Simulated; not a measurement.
## Field-gradient calculation of TaN

The run: field-gradient calculation of TaN (P6/mmm, 6 atoms in the cell). Method and program: DFT, PBE, PAW with the program's default frozen-core files, scalar-relativistic, no spin polarisation.

The structure derives from an entry of the Crystallography Open Database. It belongs to a series of runs on one base structure; here: zz strain of +3 %, PAW files.

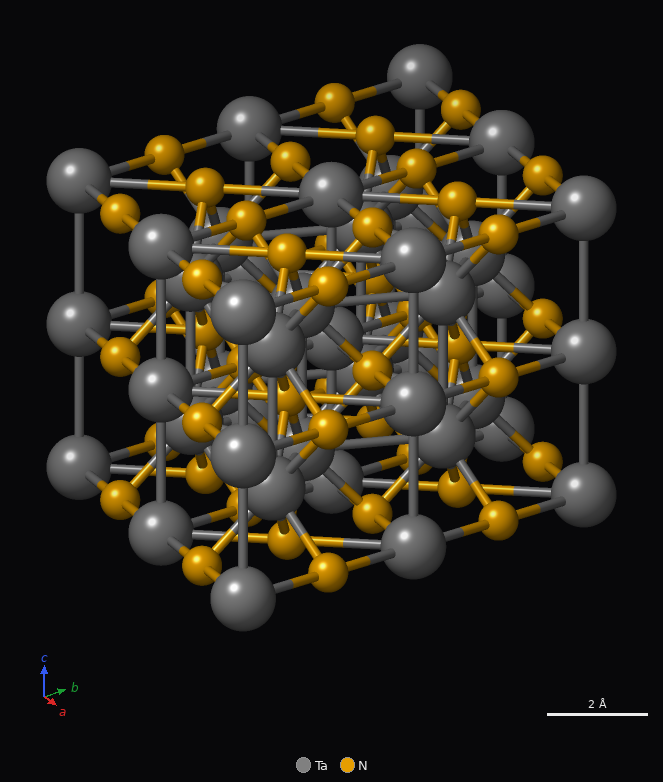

*The structure (ball-and-stick view of the cell of the calculation, repeated 2 × 2 × 2, seen slightly off an axis).*

Key numbers

| quantity | value |
| --- | --- |
| outcome | converged |
| space group (tolerance 0.01 Å) | P6/mmm (191) |
| electrons treated | 54 |
| free energy | −30953.0193 eV |
| Fermi energy | 19.031 eV |
| pressure | −1.26 GPa |
| field gradient V_zz (10²¹ V/m²) | Ta −41.73, Ta −35.55, Ta −35.55, N −2.93, N −2.93, N −2.93 |
| largest force (length of the vector) | under 0.001 eV/Å |
| hardware | 2 threads of Intel Xeon (Granite Rapids), 64 GiB of memory available, shared host |
| wall time | 2.5 s (CPU time 4.2 s) |
| peak memory | 0.49 GiB |

The program warns: the field gradients leave out spin–orbit coupling. Spin–orbit coupling is left out, which matters for Ta.

Input
```yaml
crystal:
  lattice:
    - [5.1849992558, 0.0, 0.0]
    - [-2.5924996279, 4.4903410741, 0.0]
    - [0.0, 0.0, 2.99524]
  atoms:
    - { symbol: Ta, position: [0.0, 0.0, 0.0] }
    - { symbol: Ta, position: [0.3333333333, 0.6666666667, 0.5] }
    - { symbol: Ta, position: [0.6666666667, 0.3333333333, 0.5] }
    - { symbol: "N", position: [0.5, 0.0, 0.0] }
    - { symbol: "N", position: [0.5, 0.5, 0.0] }
    - { symbol: "N", position: [0.0, 0.5, 0.0] }
kpoints:
  mp_grid: { grid: [5, 5, 8] }
scf:
  occupations: { method: fermi_dirac, width: 0.03 }
hamiltonian:
  xc: pbe
  pseudopotentials: { kind: paw }
output:
  forces: true
  stress: true
  eigenvalues: true
  efg: { contact_densities: true }
  write_density: true
  write_potential: true
  elf: true
  volumetric_format: npy
```

Launched with:
```bash
dft run input.yaml --threads 2 --pin off --max-ram 6144MiB --backend cpu --events-out ev --progress --plain --runs-dir out
```

Log
```
Ta: output.efg is read without spin–orbit coupling, which moves field gradients at and beside such atoms by some per cent and up to a factor of two; PAW files take it under magnetization.noncollinear and magnetization.spin_orbit
Engine: dft, x86_64-unknown-linux-gnu
Pseudopotentials: kind: paw
Pseudopotential: Ta, paw, valence charge 13, recommended cutoff 420 eV (normal), Ta.paw
Pseudopotential: N, paw, valence charge 5, recommended cutoff 420 eV (normal), N.paw
Functional definition: PBE
  parameter kappa = 0.804
  parameter beta = 0.06672455060314922
  exchange = pbe_x(kappa = kappa, mu = beta*pi^2/3)
  correlation = pbe_c(beta = beta)
Crystal: 6 atoms, lattice volume = 69.736 Å³
Basis set: ecut = 420 eV, 1325 PW (Γ), exchange–correlation on 72×72×48 points (8 copies of the dense FFT grid, shifted against one another)
Bands: 33, of which v1, the nominal top of the filled ones, is band 27 counted from 1 (26 counted from 0)
Symmetry: 24 space group operations
Space group: P6/mmm (ITA 191), of the structure as read, at distance tolerance 4.1e-5 Å
k-points: 25 of 200
Non-local potential: Ta, projectors of the file, l = 0: 3, l = 1: 2, l = 2: 2, l = 3: 1
Non-local potential: N, projectors of the file, l = 0: 2, l = 1: 2, l = 2: 1
PAW form: soft (Blöchl's): semilocal exchange-correlation on the pseudo side does not see the compensation charge
PAW one-centre angular grid: Ta, 590 points (default); XC on 64 Gauss nodes
PAW one-centre angular grid: N, 110 points (default); XC on 64 Gauss nodes
Initial density: superposition of atomic densities (neutral atoms: chi_scale 0, normalization atom), corrected by the library's trained network
Initial wavefunctions: pseudopotential atomic-orbital guess
Functional: x = pbe(κ = 0.804, μ = 0.2195149727645171), c = pbe(β = 0.06672455060314922)
SCF iter   1: F=—  HF=-30953.048703 eV  |F-HF|=—  |Δ(HF+E_count)|=         —  Δρ=1.12e-2  dr2=1.55e-1  ethr=1.77e-3  ⟨swp⟩=5.7  Hψ=3437  notcnv=0
preconditioner: auto → Resta (q_TF=auto, 2.614 Å⁻¹)  ε∞=8.2  [insulator: Δε(μ)=0.211 eV  Ē_g=9.076 eV  σ=0.030 eV  W_gap=0.94  n_scr=26 (ndim 8)  ℏωp=24.4 eV  f_vac=0.000  D(μ)=0.15/eV (n_scr^D=0)  ε∞_Penn≈8.2]
SCF iter   2: F=—  HF=-30953.020757 eV  |F-HF|=—  |Δ(HF+E_count)|=   2.79e-2  Δρ=3.82e-3  dr2=8.14e-3  ethr=2.88e-4  ⟨swp⟩=2.4  Hψ=1252  notcnv=0  defer=25
SCF iter   3: F=—  HF=-30953.019590 eV  |F-HF|=—  |Δ(HF+E_count)|=   1.17e-3  Δρ=1.92e-3  dr2=2.22e-3  ethr=1.51e-5  ⟨swp⟩=1.9  Hψ=979  notcnv=0  defer=26
SCF iter   4: F=—  HF=-30953.019323 eV  |F-HF|=—  |Δ(HF+E_count)|=   2.67e-4  Δρ=4.50e-4  dr2=1.52e-4  ethr=4.11e-6  ⟨swp⟩=2.9  Hψ=1460  notcnv=0  defer=26
SCF iter   5: F=—  HF=-30953.019298 eV  |F-HF|=—  |Δ(HF+E_count)|=   2.55e-5  Δρ=1.54e-4  dr2=1.35e-5  ethr=2.81e-7  ⟨swp⟩=2.0  Hψ=1162  notcnv=0  defer=26
SCF iter   6: F=—  HF=-30953.019267 eV  |F-HF|=—  |Δ(HF+E_count)|=   3.04e-5  Δρ=4.09e-5  dr2=1.12e-6  ethr=2.50e-8  ⟨swp⟩=2.2  Hψ=1072  notcnv=0  defer=26
SCF iter   7: F=-30953.019267 eV  HF=-30953.019267 eV  |F-HF|=1.27e-9  |Δ(HF+E_count)|=   1.71e-7  Δρ=3.57e-6  dr2=3.43e-9  ethr=1.85e-10  ⟨swp⟩=10.8  Hψ=5729  notcnv=0
SCF 1 converged in 7 iterations: F = -30953.019267 eV  dr2 = 3.43e-9
  greatest PAW one-centre occupation: 0.999 electrons in one spin orbital (limit 2), on the Ta atom at site 2 (counted from 0), in its partial waves of l = 0
```

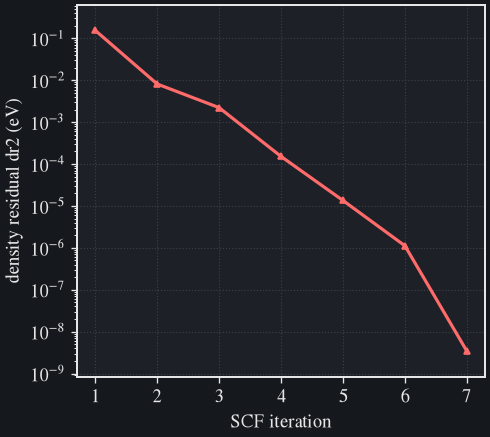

*Convergence of the self-consistent field: density residual dr2 against the SCF iteration.*

The residual falls at every step.

```
SCF converged after 7 iterations
Free energy (F): -30953.019267 eV
Harris-Foulkes:  -30953.019267 eV  (|F-HF|=1.27e-9)
Internal energy: -30953.018651 eV  (E = F + TS)
E sigma→0 (E₀):  -30953.018959 eV
Entropy (-TS):   -0.000617 eV (-0.103 meV/atom)
Fermi energy:    19.031438 eV
--- Per-component energies (eV) ---
  E_band       = -243.856543
  E_kinetic    = 1492.640180
  E_local      = -2102.870122  (includes V_loc(G=0)·N_el)
  E_nonlocal   = 178.973402
  E_hartree    = 713.717563
  E_xc         = -837.258493
  E_vxc        = -843.660851  (∫ρ·V_xc dr)
  E_paw        = -25571.552350  (= ΣΔE_a)
  E_vpaw       = -396.375020  (= ΣTr[D̂ρ^β])
  E_aug_tail   = 0.000921  (compensation charges beyond the density's cutoff)
  E_ewald      = -4826.669751
  E_smearing   = -0.000617  (= −TS)
  E_closure    = 0.000000  (closes the sum)
  Σ components = -30953.019267   (vs F -30953.019267, Δ=0.00e0)
--- Forces (eV/Å), atoms counted from 1 ---
  atom   1  Ta    -0.00000000     0.00000000     0.00000000
  atom   2  Ta    -0.00000000    -0.00000000     0.00000000
  atom   3  Ta     0.00000000     0.00000000     0.00000000
  atom   4  N     -0.00000000     0.00000000     0.00000000
  atom   5  N     -0.00000000     0.00000000     0.00000000
  atom   6  N      0.00000000     0.00000000     0.00000000
  max |Σ_I F_I| component: 1.26e-29 eV/Å
--- Stress (GPa, compression-positive) ---
        3.672489       0.000000       0.000000
        0.000000       3.672489       0.000000
        0.000000       0.000000     -11.135483
  P = ⅓ Tr σ = -1.2635 GPa (-12.635 kbar)
--- PAW observables at the nuclei: V_zz in 10²¹ V/m², potentials from the cell's mean, atoms counted from 1 ---
  atom   1  Ta V_zz =   -41.726842   η = 0.0000   by run symmetry: allowed
            electrostatic potential = -14498.306328 V   contact ρ = 8154410.314367 e/Å³
  atom   2  Ta V_zz =   -35.553556   η = 0.0000   by run symmetry: allowed
            electrostatic potential = -14498.617831 V   contact ρ = 8154467.408481 e/Å³
  atom   3  Ta V_zz =   -35.553556   η = 0.0000   by run symmetry: allowed
            electrostatic potential = -14498.617831 V   contact ρ = 8154467.408481 e/Å³
  atom   4  N  V_zz =    -2.933889   η = 0.9662   by run symmetry: allowed
            electrostatic potential = -528.220632 V   contact ρ = 1414.822207 e/Å³
  atom   5  N  V_zz =    -2.933889   η = 0.9662   by run symmetry: allowed
            electrostatic potential = -528.220632 V   contact ρ = 1414.822207 e/Å³
  atom   6  N  V_zz =    -2.933889   η = 0.9662   by run symmetry: allowed
            electrostatic potential = -528.220632 V   contact ρ = 1414.822207 e/Å³
--- Band table (eV; the first three rows and the last of 25) ---
  k-point 0: bands = ["-50.2818", "-50.2348", "-49.9467", "-17.1359", "-17.1359", "-16.7674", "-16.7674", "-16.6167", "-16.4823", "-16.4724", "-16.4724", "-15.8088", "0.8213", "3.9970", "3.9970", "9.0643", "12.0764", "12.0764", "12.8526", "12.8526", "13.5707", "15.7189", "16.2949", "16.2949", "16.7609", "17.2544", "17.9268", "17.9268", "19.6003", "19.6003", "20.4646", "21.0154", "21.0154"]
  k-point 1: bands = ["-50.2771", "-50.2302", "-49.9430", "-17.1185", "-17.1185", "-16.7478", "-16.7478", "-16.7284", "-16.5809", "-16.4723", "-16.4723", "-15.8831", "1.1333", "3.8465", "3.8465", "9.5695", "12.0717", "12.0717", "12.7978", "12.7978", "13.3201", "15.5687", "15.5687", "15.7890", "16.8264", "17.8325", "18.2392", "18.2392", "19.5587", "19.5587", "20.6054", "21.2327", "21.2327"]
  k-point 2: bands = ["-50.2655", "-50.2191", "-49.9341", "-17.0760", "-17.0760", "-16.9891", "-16.8123", "-16.6971", "-16.6971", "-16.4756", "-16.4756", "-16.0587", "1.9397", "3.4920", "3.4920", "10.9059", "11.9018", "11.9018", "12.1653", "12.7379", "12.7379", "14.8391", "14.8391", "16.9010", "16.9911", "18.2674", "18.2674", "18.9351", "18.9351", "19.3428", "20.9751", "21.7135", "21.7135"]
  k-point 24: bands = ["-50.2309", "-50.2215", "-49.9214", "-17.2732", "-17.2172", "-17.0619", "-16.8713", "-16.7574", "-16.5666", "-16.4944", "-16.4811", "-16.2812", "2.9444", "3.2067", "3.3626", "10.9943", "11.6389", "11.9097", "12.1534", "12.6084", "12.9518", "13.3619", "15.2716", "15.6490", "16.2500", "16.9661", "17.3235", "20.7553", "21.0264", "21.6678", "21.7248", "22.1621", "22.5167"]
```

File rho_z.tsv
```
# z_ang	rho[e/angstrom^3]
# format = dft-planar-average/11
# lattice	5.184999256	0.000000000	0.000000000
# lattice	-2.592499628	4.490341074	0.000000000
# lattice	0.000000000	0.000000000	2.995240000
# sites	6
# site	73	0.000000000	0.000000000	0.000000000
# site	73	-0.000000000	2.993560716	1.497620000
# site	73	2.592499628	1.496780358	1.497620000
# site	7	2.592499628	0.000000000	0.000000000
# site	7	1.296249814	2.245170537	0.000000000
# site	7	-1.296249814	2.245170537	0.000000000
0.000000	1.084295e0
0.124802	1.059888e0
0.249603	9.820038e-1
0.374405	8.536748e-1
0.499207	7.057520e-1
0.624008	5.872934e-1
0.748810	5.361760e-1
0.873612	5.609931e-1
0.998413	6.411776e-1
1.123215	7.360479e-1
1.248017	8.092702e-1
1.372818	8.481683e-1
1.497620	8.590774e-1
1.622422	8.481683e-1
1.747223	8.092702e-1
1.872025	7.360479e-1
1.996827	6.411776e-1
2.121628	5.609931e-1
2.246430	5.361760e-1
2.371232	5.872934e-1
2.496033	7.057520e-1
2.620835	8.536748e-1
2.745637	9.820038e-1
2.870438	1.059888e0
```

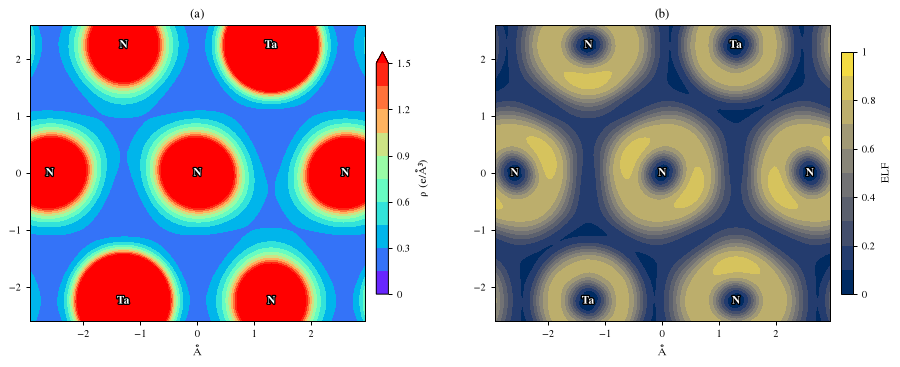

*(a) valence pseudo-density; (b) ELF on the (001) plane of the conventional cell.*

Atoms in the plane: Ta and N. Away from the nuclei the density in this plane falls to 0.18 e/Å³ at its lowest. The strong features right at Ta lie inside the PAW spheres (semicore, d or f shells) and say nothing about bonding. The fields are those of the smooth PAW valence density.

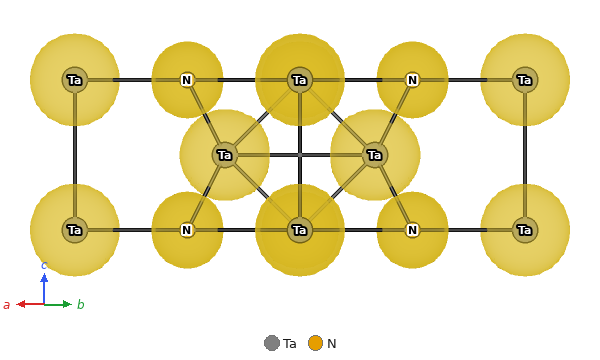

*Isosurface of the valence charge density (pseudo) at 1 e/Å³ (yellow), seen along [110]. Sticks mark near contacts. The outline is the cell set on symmetry axes.*

At this value the density breaks into separate islands; it holds about 65 % of the electrons treated as valence (semicore included). It is pinched off along the Ta–N (2.12 Å) and Ta–Ta (2.99 Å) contacts. On the grid the lowest density along these lines, outside the cores, is 0.69 e/Å³ (Ta–N, 2.12 Å) and 0.25 e/Å³ (Ta–Ta, 2.99 Å).
